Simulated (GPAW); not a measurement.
**A GW run on CuCl (R3m) in GPAW, with inputs changed**

A base run on CuCl (R3m), then changed inputs.

Program: GPAW 26.7.0. Level of theory: LDA and many-body steps on it, plane waves. Results are calculated unless marked as measured.

**1. Starting point**

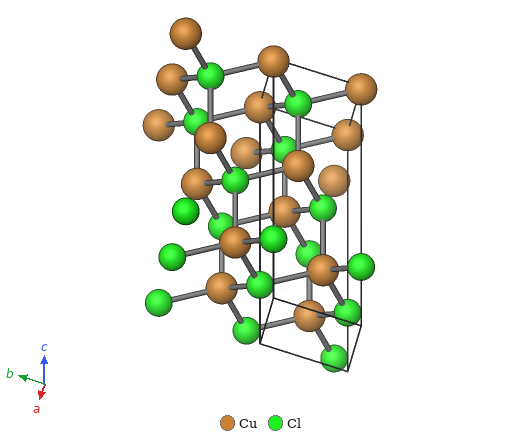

Start, viewed from a free direction; copper orange, chlorine green. 2×2×1 cells are drawn. This picture shows the conventional cell, with its axes. Bonds to atoms that aren't drawn are left out. Some periodic images of atoms are drawn too.

As a file:

```
Cu Cl
1.0
     1.91716    1.10687    3.06856
    -1.91716    1.10687    3.06856
     0.00000   -2.21374    3.06856
Cu Cl
1 1
Direct
  0.98729 0.98729 0.98729
  0.24571 0.24571 0.24571
```

The cell and positions are those that the Materials Project relaxed with its own functionals (PBE, PBE+U or r2SCAN), kept fixed. This is not the form that CuCl usually takes at ambient conditions.

**2. Base**

This step: GPAW 26.7.0; G0W0 on LDA, plane waves, PAW.

G0W0 replaces the xc potential by the self-energy, built once from these orbitals. Only a window of levels is corrected, while the sums run over the empty bands that the input names.

run.py reads:

```python
import json
import numpy as np
from gpaw.mpi import world
from gpaw.response.g0w0 import G0W0

gw = G0W0('full.gpw',
    filename='gw',
    kpts=[0],
    bands=(7, 11),
    ecut=60,
    nbands=41,
    integrate_gamma='WS',
    ppa=True)
gw.calculate()
res = {mode: {k: v for k, v in r.items() if k != 'sigma_eskwn'}
       for mode, r in gw.all_results.items()}

if world.rank == 0:
    with open('result.json', 'w') as f:
        json.dump(res, f, default=lambda x: x.tolist())
```

Launch:

```sh
$ mpirun -n 4 gpaw python run.py
```

Numbers of over 12 decimals in the logs are rounded to 6 here.

What it wrote:

```text
Using integrator: PointIntegrator
FrequencyGridDescriptor(from 0.000+0.000j to 0.000+27.211j eV, 2 points)
Nonperiodic BCs:  [False False False]
Using integrator: PointIntegrator
FrequencyGridDescriptor(from 0.000+0.000j to 0.000+27.211j eV, 2 points)
Nonperiodic BCs:  [False False False]
  ___  _ _ _
 |   || | | |
 | | || | | |
 |__ ||_____|
 |___|

BZ k-points: Symmetries present (total): 6

  [... matrices ...]
64 k-points: 4 x 4 x 4 Monkhorst-Pack grid + [1/8,1/8,1/8]
13 k-points in the irreducible part of the Brillouin zone
       k-points in crystal coordinates                weights
   0:     0.00000000    0.00000000    0.00000000          1/64
   1:     0.25000000    0.00000000   -0.25000000          6/64
   2:     0.25000000    0.00000000    0.00000000          6/64
   3:     0.25000000    0.25000000   -0.25000000          6/64
   4:     0.25000000    0.25000000    0.00000000          6/64
   5:     0.25000000    0.25000000    0.25000000          2/64
   6:     0.50000000    0.00000000    0.00000000          3/64
   7:     0.50000000    0.25000000   -0.25000000          6/64
   8:     0.50000000    0.25000000    0.00000000         12/64
   9:     0.50000000    0.25000000    0.25000000          6/64
          ...
  12:     0.50000000    0.50000000    0.50000000          1/64

Distributing spins, k-points and bands (1 x 1 x 4) over 4 processes
Number of blocks: 1

Quasi particle states:
k-points (IBZ indices): [0]
Band range: (7, 11)
  [... matrices ...]
Computational parameters:
Plane wave cut-off: 60 eV
Number of bands: 41
Coulomb cutoff: None
Broadening: 0.1 eV

fxc modes: GW
Kernel: RPA
Using Godby-Needs plasmon-pole approximation:
  Fitting energy: i*E0, E0 = 1.000 Hartree
Summing all q:

Calculating screened Coulomb potential
No Coulomb truncation
FrequencyGridDescriptor(from 0.000+0.000j to 0.000+27.211j eV, 2 points)
Removing empty qpoint cache files...

Calculating chi0 body with:
    Ground state adapter containing:
    Number of spins: 1
    Number of kpoints: 64
    Number of irreducible kpoints: 13
    Number of completely occupied states: 9
    Number of partially occupied states: 9
    Occupied states memory: 1.8984375 M / cpu

    Linear response parametrization:
    q_c: [0.0, 0.0, 0.0]
    Number of frequency points: 2
    Planewave cutoff: 60.0
    Number of bands: 41
    Number of planewaves: 51
    Broadening (eta): 1e-06
    comm.size: 4
    kncomm.size: 4
    blockcomm.size: 1

    Memory estimate of potentially large arrays:
        chi0_wGG: 0.079376 M / cpu
Integrating chi0 body.

Symmetries of q_c:
    Direct symmetries (Uq -> q): 6
    Indirect symmetries (TUq -> q): 6
In total 12 allowed symmetries.

  [... matrices ...]
13 groups of equivalent kpoints. 79.6875% reduction.

Integral kind: response function
Integrating chi0 head and wings.

Symmetries of q_c:
    Direct symmetries (Uq -> q): 6
    Indirect symmetries (TUq -> q): 6
In total 12 allowed symmetries.

  [... matrices ...]
13 groups of equivalent kpoints. 79.6875% reduction.

Integral kind: response function wings

Calculating chi0 body with:
    Ground state adapter containing:
    Number of spins: 1
    Number of kpoints: 64
    Number of irreducible kpoints: 13
    Number of completely occupied states: 9
    Number of partially occupied states: 9
    Occupied states memory: 1.8984375 M / cpu

    Linear response parametrization:
[... the further q-points ...]

Results:
f:      Occupation numbers
eps:     KS-eigenvalues [eV]
vxc:     KS vxc [eV]
exx:     Exact exchange [eV]
sigma:   Self-energies [eV]
dsigma:  Self-energy derivatives
Z:       Renormalization factors
qp:      QP-energies [eV]

k-point 0 (0): (0.000, 0.000, 0.000)                GW
band       f     eps     vxc     exx   sigma  dsigma       Z      qp
                                                                   GW
   7   1.000   4.056 -34.290 -41.705   6.414  -0.354   0.738   3.317
   8   1.000   4.056 -34.290 -41.705   6.414  -0.354   0.738   3.317
   9   0.000   4.468 -13.107  -8.430  -3.608  -0.237   0.809   5.332
  10   0.000  10.532 -12.266  -6.567  -4.158  -0.245   0.804  11.770
```

Elapsed: 12 s, on 4 MPI ranks of Arm Neoverse V2, shared host; peak memory 1 GiB.

Numbers from this step:

| Property | Result |
| --- | --- |
| G0W0 gap on the points computed | 2.015 eV |
| least direct G0W0 gap on the computed points | 2.015 eV |
| Z at the valence top | 0.7383 |
| Z at the conduction bottom | 0.8086 |
| starting gap on the mesh | 0.4114 eV |
| k of the valence top | 0, 0, 0 |
| k of the conduction bottom | 0, 0, 0 |

The gap on the mesh goes from 0.41 eV to 2.02 eV, a correction of +1.60 eV.

**3. Fewer bands**

run.py, as its differences from that of step 2:

```diff
@@ -9,4 +9,4 @@
     bands=(7, 11),
-    ecut=60,
-    nbands=41,
+    ecut=80,
+    nbands=19,
     integrate_gamma='WS',
```

Launch:

```sh
$ mpirun -n 4 gpaw python run.py
```

What it wrote:

```text
Using integrator: PointIntegrator
FrequencyGridDescriptor(from 0.000+0.000j to 0.000+27.211j eV, 2 points)
Nonperiodic BCs:  [False False False]
Using integrator: PointIntegrator
FrequencyGridDescriptor(from 0.000+0.000j to 0.000+27.211j eV, 2 points)
Nonperiodic BCs:  [False False False]
  ___  _ _ _
 |   || | | |
 | | || | | |
 |__ ||_____|
 |___|

BZ k-points: Symmetries present (total): 6

  [... matrices ...]
64 k-points: 4 x 4 x 4 Monkhorst-Pack grid + [1/8,1/8,1/8]
13 k-points in the irreducible part of the Brillouin zone
       k-points in crystal coordinates                weights
   0:     0.00000000    0.00000000    0.00000000          1/64
   1:     0.25000000    0.00000000   -0.25000000          6/64
   2:     0.25000000    0.00000000    0.00000000          6/64
[...]
9:     0.50000000    0.25000000    0.25000000          6/64
          ...
  12:     0.50000000    0.50000000    0.50000000          1/64

Distributing spins, k-points and bands (1 x 1 x 4) over 4 processes
Number of blocks: 1

Quasi particle states:
k-points (IBZ indices): [0]
Band range: (7, 11)
  [... matrices ...]
Computational parameters:
Plane wave cut-off: 80 eV
Number of bands: 19
Coulomb cutoff: None
Broadening: 0.1 eV

fxc modes: GW
Kernel: RPA
Using Godby-Needs plasmon-pole approximation:
  Fitting energy: i*E0, E0 = 1.000 Hartree
Summing all q:

Calculating screened Coulomb potential
No Coulomb truncation
FrequencyGridDescriptor(from 0.000+0.000j to 0.000+27.211j eV, 2 points)
Removing empty qpoint cache files...

Calculating chi0 body with:
    Ground state adapter containing:
    Number of spins: 1
    Number of kpoints: 64
    Number of irreducible kpoints: 13
    Number of completely occupied states: 9
    Number of partially occupied states: 9
    Occupied states memory: 1.8984375 M / cpu

    Linear response parametrization:
    q_c: [0.0, 0.0, 0.0]
    Number of frequency points: 2
    Planewave cutoff: 80.0
    Number of bands: 19
    Number of planewaves: 59
    Broadening (eta): 1e-06
    comm.size: 4
    kncomm.size: 4
    blockcomm.size: 1

    Memory estimate of potentially large arrays:
        chi0_wGG: 0.106232 M / cpu
Integrating chi0 body.

Symmetries of q_c:
    Direct symmetries (Uq -> q): 6
    Indirect symmetries (TUq -> q): 6
In total 12 allowed symmetries.

  [... matrices ...]
13 groups of equivalent kpoints. 79.6875% reduction.

Integral kind: response function
Integrating chi0 head and wings.

Symmetries of q_c:
    Direct symmetries (Uq -> q): 6
    Indirect symmetries (TUq -> q): 6
In total 12 allowed symmetries.

  [... matrices ...]
13 groups of equivalent kpoints. 79.6875% reduction.

Integral kind: response function wings

Calculating chi0 body with:
    Ground state adapter containing:
    Number of spins: 1
    Number of kpoints: 64
    Number of irreducible kpoints: 13
    Number of completely occupied states: 9
    Number of partially occupied states: 9
    Occupied states memory: 1.8984375 M / cpu

    Linear response parametrization:
[... the further q-points ...]

Results:
f:      Occupation numbers
eps:     KS-eigenvalues [eV]
vxc:     KS vxc [eV]
exx:     Exact exchange [eV]
sigma:   Self-energies [eV]
dsigma:  Self-energy derivatives
Z:       Renormalization factors
qp:      QP-energies [eV]

k-point 0 (0): (0.000, 0.000, 0.000)                GW
band       f     eps     vxc     exx   sigma  dsigma       Z      qp
                                                                   GW
   7   1.000   4.056 -34.290 -41.705   6.810  -0.406   0.711   3.626
   8   1.000   4.056 -34.290 -41.705   6.810  -0.406   0.711   3.626
   9   0.000   4.468 -13.107  -8.430  -3.036  -0.237   0.809   5.794
  10   0.000  10.532 -12.266  -6.567  -3.189  -0.234   0.810  12.566
```

Run time: 7 s. Hardware: 4 MPI ranks; peak memory 1 GiB; 28 s of CPU time.

Numbers from this step:

| Item | Value |
| --- | --- |
| G0W0 gap on the points computed | 2.168 eV |
| least direct G0W0 gap on the computed points | 2.168 eV |
| Z at the valence top | 0.7112 |
| Z at the conduction bottom | 0.8086 |
| starting gap on the mesh | 0.4114 eV |
| k of the valence top | 0, 0, 0 |
| k of the conduction bottom | 0, 0, 0 |

**4. Bands and relbands together**

run.py, as its differences from that of step 3:

```diff
@@ -10,5 +10,6 @@
     ecut=80,
-    nbands=19,
+    nbands=63,
     integrate_gamma='WS',
-    ppa=True)
+    ppa=True,
+    relbands=(-1, 1))
 gw.calculate()
```

Launch:

```sh
$ mpirun -n 4 gpaw python run.py
```

What it wrote:

```text
Using integrator: PointIntegrator
FrequencyGridDescriptor(from 0.000+0.000j to 0.000+27.211j eV, 2 points)
Nonperiodic BCs:  [False False False]
Using integrator: PointIntegrator
FrequencyGridDescriptor(from 0.000+0.000j to 0.000+27.211j eV, 2 points)
Nonperiodic BCs:  [False False False]

--- the script ended with ---
ValueError: Use bands or relbands!
```

Elapsed: 12 s, on 4 MPI ranks; peak memory 0.56 GiB.

The run stopped with an error after 12 s.

The program's words: ValueError: Use bands or relbands!

The fault put into this input: bands and relbands together.

**5. The runs together**

Times are wall times on 4 MPI ranks of Arm Neoverse V2, shared host, good to a factor of about two.

```csv
run,mesh,bands,screening cutoff (eV),DFT gap (eV),gap on the mesh (eV),direct (eV),time
base,4×4×4,41,60,0.411,2.015,2.015,12 s
fewer bands,4×4×4,19,80,0.411,2.168,2.168,7 s
```

**6. Summary of results**

```json
{
  "base": "2.015 eV",
  "fewer bands": "2.168 eV",
  "known limits": "not at the basis limit; d shell near the gap, gap tends to lie low; coarse k mesh"
}
```

In words: Fewer bands: +0.153 eV against base (keys changed: ecut_chi and nbands; the shift is their joint effect). Bands and cutoff are finite, so the gap is not at the basis limit. The miss can reach some tenths of an eV and take either sign; the mesh is an error of its own. These stock PAW sets were not made for GW. In the G0W0 runs levels were corrected at 1 k point alone, so a gap called «on the mesh» is the least over those, and an edge elsewhere would be missed. The 4×4×4 mesh is coarse for this cell, which bears on the long-range parts of exchange and screening. A d shell, filled or nearly so, lies near the gap. One-shot GW converges very slowly in bands there, not always from below, and on a semilocal start the gap tends to come out low; starts rich in exact exchange can overshoot instead.

[Paths, hosts, dates, memory and timing lines, banners, echoed tables and standing remarks are left out of the program output.]

[Logs are printed without paths, hosts, clocks, repeated set-up lines and the standing remarks that a program may print on its own settings, such as how far it seeks lower states.]

[Runs of the session that timed out or met a known fault of the program may be left out.]

[Hosts, paths, dates, database ids (printed as entryN), source tags and the programs' standing remarks are cut or masked in the printed files.]
